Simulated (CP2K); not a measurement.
**C5H6 (cyclopentadiene) at r2SCAN/6-31G(d) (spherical functions)**

What is the energy change on altering one bond length of C5H6 (cyclopentadiene) at r2SCAN/6-31G* (spherical functions)? 

Program for the calculation: CP2K 2026.2.

**Experimental background.**

NIST CCCBDB quotes, for the gas: dipole moment 0.42 D.

How close the calculation comes is told below.

## (1) Starting point

C5H6 has 11 atoms, charge 0, and is taken as a singlet. SMILES: `C1=CCC=C1`. The coordinates come from a PBE0-D4/def2-TZVP relaxation.

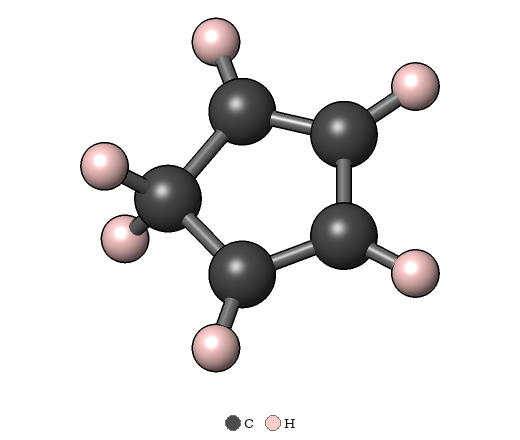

Viewed from a chosen angle; carbon dark grey, hydrogen pink.

## (2) A single-point energy at r2SCAN/6-31G(d) (spherical functions)

Input file gas.inp:

```
&GLOBAL
  PROJECT_NAME gas
  RUN_TYPE ENERGY
  PRINT_LEVEL MEDIUM
&END GLOBAL

&FORCE_EVAL
  METHOD QUICKSTEP
  &DFT
    BASIS_SET_FILE_NAME ./6_31gs.basis
    POTENTIAL_FILE_NAME POTENTIAL
    &QS
      METHOD GAPW
      EPS_DEFAULT 1.0E-10
    &END QS
    &MGRID
      CUTOFF 280
      REL_CUTOFF 50
      NGRIDS 4
    &END MGRID
    &POISSON
      PERIODIC NONE
      POISSON_SOLVER MULTIPOLE
    &END POISSON
    &SCF
      SCF_GUESS ATOMIC
      EPS_SCF 1.0E-06
      MAX_SCF 40
      &OT
        MINIMIZER DIIS
        PRECONDITIONER FULL_SINGLE_INVERSE
      &END OT
      &OUTER_SCF
        EPS_SCF 1.0E-06
        MAX_SCF 5
      &END OUTER_SCF
    &END SCF
    &XC
      &XC_FUNCTIONAL
        &MGGA_X_R2SCAN
        &END MGGA_X_R2SCAN
        &MGGA_C_R2SCAN
        &END MGGA_C_R2SCAN
      &END XC_FUNCTIONAL
    &END XC
    &PRINT
      &MOMENTS
        PERIODIC F
        REFERENCE COM
        MAX_MOMENT 1
      &END MOMENTS
      &MO_CUBES
        NLUMO 1
        NHOMO -1
        WRITE_CUBE F
      &END MO_CUBES
      &LOWDIN ON
      &END LOWDIN
      &HIRSHFELD OFF
      &END HIRSHFELD
      &MO_MOLDEN ON
        NDIGITS 8
        NLUMO 1
      &END MO_MOLDEN
    &END PRINT
  &END DFT
  &SUBSYS
    &CELL
      ABC 11.1 9.3 11.2
      PERIODIC NONE
    &END CELL
    &COORD
      C     -1.190900     0.435600    -0.253200
      C     -0.728000     0.015400     0.934400
      C      0.696000    -0.404800     0.781800
      C      0.975900    -0.162000    -0.664000
      C     -0.129400     0.325400    -1.248800
      H     -2.189500     0.800700    -0.455900
      H     -1.275300    -0.023600     1.866100
      H      0.845500    -1.456900     1.058000
      H      1.366100     0.173100     1.432000
      H      1.927600    -0.357200    -1.138600
      H     -0.232600     0.597500    -2.291400
    &END COORD
    &TOPOLOGY
      &CENTER_COORDINATES
      &END CENTER_COORDINATES
    &END TOPOLOGY
    &KIND C
      BASIS_SET 6-31Gs
      POTENTIAL ALL
      LEBEDEV_GRID 194
      RADIAL_GRID 100
    &END KIND
    &KIND H
      BASIS_SET 6-31Gs
      POTENTIAL ALL
      LEBEDEV_GRID 194
      RADIAL_GRID 100
    &END KIND
  &END SUBSYS
&END FORCE_EVAL
```

Run with:

```console
$ OMP_NUM_THREADS=1 cp2k.psmp -i gas.inp -o gas.out
```

Output:

```text
CP2K| version string:                                       CP2K version 2026.2
[...]
 GLOBAL| Method name                                                        CP2K
[...]
 GLOBAL| Run type                                                         ENERGY
[...]
 DFT| Spin restricted Kohn-Sham (RKS) calculation                            RKS
 DFT| Multiplicity                                                             1
[...]
 DFT| Charge                                                                   0
[...]
 FUNCTIONAL| MGGA_X_R2SCAN:
[...]
 FUNCTIONAL| MGGA_C_R2SCAN:
[...]
 QS| Method:                                                                GAPW
[...]
 QS| Density cutoff [a.u.]:                                                140.0
[...]
 QS| Relative density cutoff [a.u.]:                                        25.0
[...]
                             - Atoms:                                         11
[...]
                             - Spherical basis functions:                     82
[...]
 Number of electrons:                                                         36
[...]
     1 OT DIIS     0.80E-01    1.6     0.42253074      -185.6286160904 -1.86E+02
[...]
     8 OT DIIS     0.80E-01    1.7     0.00000046      -193.9692847914 -2.24E-11
  *** SCF run converged in     8 steps ***
[...]
  Overlap energy of the core charge distribution:               0.00001408396343
  Self energy of the core charge distribution:               -154.02657684847242
  Core Hamiltonian energy:                                    -33.55452521628801
  Hartree energy:                                              62.73369989075430
  Exchange-correlation energy:                                -11.49379242575835
[...]
                     Mulliken Population Analysis
 #  Atom  Element  Kind  Atomic population                           Net charge
       1     C        1          6.145844                             -0.145844
       2     C        1          6.166201                             -0.166201
       3     C        1          6.406042                             -0.406042
       4     C        1          6.166148                             -0.166148
       5     C        1          6.145799                             -0.145799
       6     H        2          0.845238                              0.154762
       7     H        2          0.840757                              0.159243
       8     H        2          0.798334                              0.201666
       9     H        2          0.799667                              0.200333
      10     H        2          0.840622                              0.159378
      11     H        2          0.845348                              0.154652
 # Total charge                             36.000000                  0.000000
[...]
  Dipole moment [Debye]
    X=  0.3204964E+00 Y= -0.1903737E+00 Z=  0.3611901E+00  Total=      0.5190552
[...]
 HOMO - LUMO gap [eV] :    4.249328
 ENERGY| Total FORCE_EVAL ( QS ) energy [hartree]           -193.969284791377618
[...]
```

Wall time 2.6 min (1 thread of Arm Neoverse V1, shared host); peak memory 0.69 GiB.

## (3) The distorted shape at the same level

Input file molecule.inp:

```
&GLOBAL
  PROJECT_NAME molecule
  RUN_TYPE ENERGY
  PRINT_LEVEL MEDIUM
&END GLOBAL

&FORCE_EVAL
  METHOD QUICKSTEP
  &DFT
    BASIS_SET_FILE_NAME ./6_31gs.basis
    POTENTIAL_FILE_NAME POTENTIAL
    &QS
      METHOD GAPW
      EPS_DEFAULT 1.0E-10
    &END QS
    &MGRID
      CUTOFF 280
      REL_CUTOFF 50
      NGRIDS 4
    &END MGRID
    &POISSON
      PERIODIC NONE
      POISSON_SOLVER MULTIPOLE
    &END POISSON
    &SCF
      SCF_GUESS ATOMIC
      EPS_SCF 1.0E-06
      MAX_SCF 40
      &OT
        MINIMIZER DIIS
        PRECONDITIONER FULL_SINGLE_INVERSE
      &END OT
      &OUTER_SCF
        EPS_SCF 1.0E-06
        MAX_SCF 5
      &END OUTER_SCF
    &END SCF
    &XC
      &XC_FUNCTIONAL
        &MGGA_X_R2SCAN
        &END MGGA_X_R2SCAN
        &MGGA_C_R2SCAN
        &END MGGA_C_R2SCAN
      &END XC_FUNCTIONAL
    &END XC
    &PRINT
      &MOMENTS
        PERIODIC F
        REFERENCE COM
        MAX_MOMENT 1
      &END MOMENTS
      &MO_CUBES
        NLUMO 1
        NHOMO -1
        WRITE_CUBE F
      &END MO_CUBES
      &LOWDIN ON
      &END LOWDIN
      &HIRSHFELD OFF
      &END HIRSHFELD
    &END PRINT
  &END DFT
  &SUBSYS
    &CELL
      ABC 11.1 9.3 11.3
      PERIODIC NONE
    &END CELL
    &COORD
      UNIT bohr
      C     -2.2212257     0.7460450    -0.1829822
      C     -1.3464714    -0.0480179     2.0612566
      C      1.3444986    -0.8420809     1.7728844
      C      1.8734329    -0.3832554    -0.9592817
      C     -0.2152814     0.5377972    -2.0643935
      H     -4.1083062     1.4359840    -0.5660297
      H     -2.3807185    -0.1217173     3.8219144
      H      1.6270126    -2.8302617     2.2948267
      H      2.6108040     0.2499919     3.0015843
      H      3.6718853    -0.7521299    -1.8561457
      H     -0.4395503     1.1291114    -4.3301184
    &END COORD
    &TOPOLOGY
      &CENTER_COORDINATES
      &END CENTER_COORDINATES
    &END TOPOLOGY
    &KIND C
      BASIS_SET 6-31Gs
      POTENTIAL ALL
      LEBEDEV_GRID 194
      RADIAL_GRID 100
    &END KIND
    &KIND H
      BASIS_SET 6-31Gs
      POTENTIAL ALL
      LEBEDEV_GRID 194
      RADIAL_GRID 100
    &END KIND
  &END SUBSYS
&END FORCE_EVAL
```

Run with:

```console
$ OMP_NUM_THREADS=1 cp2k.psmp -i molecule.inp > molecule.out 2>&1
```

Output:

```text
CP2K| version string:                                       CP2K version 2026.2
[...]
 GLOBAL| Method name                                                        CP2K
[...]
 GLOBAL| Run type                                                         ENERGY
[...]
 DFT| Spin restricted Kohn-Sham (RKS) calculation                            RKS
 DFT| Multiplicity                                                             1
[...]
 DFT| Charge                                                                   0
[...]
 FUNCTIONAL| MGGA_X_R2SCAN:
[...]
 FUNCTIONAL| MGGA_C_R2SCAN:
[...]
 QS| Method:                                                                GAPW
[...]
 QS| Density cutoff [a.u.]:                                                140.0
[...]
 QS| Relative density cutoff [a.u.]:                                        25.0
[...]
                             - Atoms:                                         11
[...]
                             - Spherical basis functions:                     82
[...]
 Number of electrons:                                                         36
[...]
     1 OT DIIS     0.80E-01    1.6     0.43321737      -185.1853988919 -1.85E+02
[...]
     8 OT DIIS     0.80E-01    1.7     0.00000057      -193.9573612754 -7.82E-12
  *** SCF run converged in     8 steps ***
[...]
  Overlap energy of the core charge distribution:               0.00001303040593
  Self energy of the core charge distribution:               -154.02657684847242
  Core Hamiltonian energy:                                    -33.69624413865530
  Hartree energy:                                              62.85139858989237
  Exchange-correlation energy:                                -11.44317145618480
[...]
                     Mulliken Population Analysis
 #  Atom  Element  Kind  Atomic population                           Net charge
       1     C        1          6.145652                             -0.145652
       2     C        1          6.166157                             -0.166157
       3     C        1          6.405664                             -0.405664
       4     C        1          6.167836                             -0.167836
       5     C        1          6.133507                             -0.133507
       6     H        2          0.843572                              0.156428
       7     H        2          0.839101                              0.160899
       8     H        2          0.797059                              0.202941
       9     H        2          0.798394                              0.201606
      10     H        2          0.838833                              0.161167
      11     H        2          0.864224                              0.135776
 # Total charge                             36.000000                  0.000000
[...]
  Dipole moment [Debye]
    X=  0.3277722E+00 Y= -0.2225048E+00 Z=  0.4899188E+00  Total=      0.6300504
[...]
 HOMO - LUMO gap [eV] :    4.255710
 ENERGY| Total FORCE_EVAL ( QS ) energy [hartree]           -193.957361275373245
[...]
```

Run time: 2.5 min. Hardware: 1 thread of Arm Neoverse V1, shared host; peak memory 0.69 GiB.

## (4) Summary of results

Level: r2SCAN/6-31G* (spherical functions).

```
                                                          quantity          value
                                         first shape: total energy  -193.96928 Eh
                                        first shape: dipole moment         0.52 D
                                          first shape: HOMO energy       -5.16 eV
                                          first shape: LUMO energy       -0.91 eV
                                        first shape: HOMO–LUMO gap        4.25 eV
                                     distorted shape: total energy  -193.95736 Eh
                                    distorted shape: dipole moment         0.63 D
                                      distorted shape: HOMO energy       -5.20 eV
                                      distorted shape: LUMO energy       -0.94 eV
                                    distorted shape: HOMO–LUMO gap        4.26 eV
energy change with the C5–H11 bond stretched from 1.082 to 1.245 Å       0.324 eV
```

**Reading.** With the C5–H11 bond stretched from 1.082 to 1.245 Å the energy rises by 0.32 eV (31.3 kJ/mol). The first shape isn't relaxed at this level, so the change isn't measured from a minimum. The measured dipole moment is 0.42 D (NIST CCCBDB); the computed value is 0.10 D (24 %) too high.
